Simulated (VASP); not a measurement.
# Atoms in CuO

Tenorite (CuO) (space group C2/c, No. 15), with a = 4.378 Å, b = 3.829 Å, c = 5.196 Å and β = 90.2°. Cell and atoms were relaxed with PBE+U in VASP.

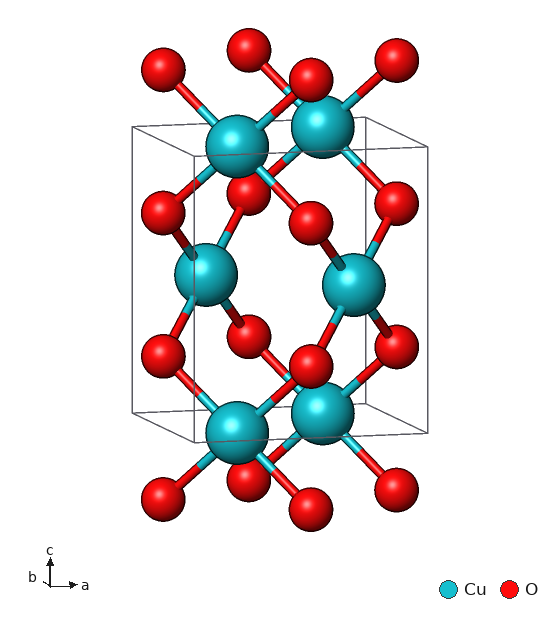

The frame is the conventional cell. Atoms beyond the cell are drawn where they complete the neighbours of those inside.

Around each Cu lie four O, in a flat square, 1.95 Å away. Each O is bound to four Cu. Taken together, the bonds run through the whole crystal in three dimensions.

With 4 formula units in a cell of 87.1 Å³ the density is 6.07 g/cm³.

Cost of the run (VASP, cell relaxation, PBE+U, spin-polarised, CuO, 4 atoms, k-mesh 12×12×6, cutoff 520 eV): 12 min of wall time on 8 MPI ranks of Intel Xeon 6975P-C (Granite Rapids), shared host.
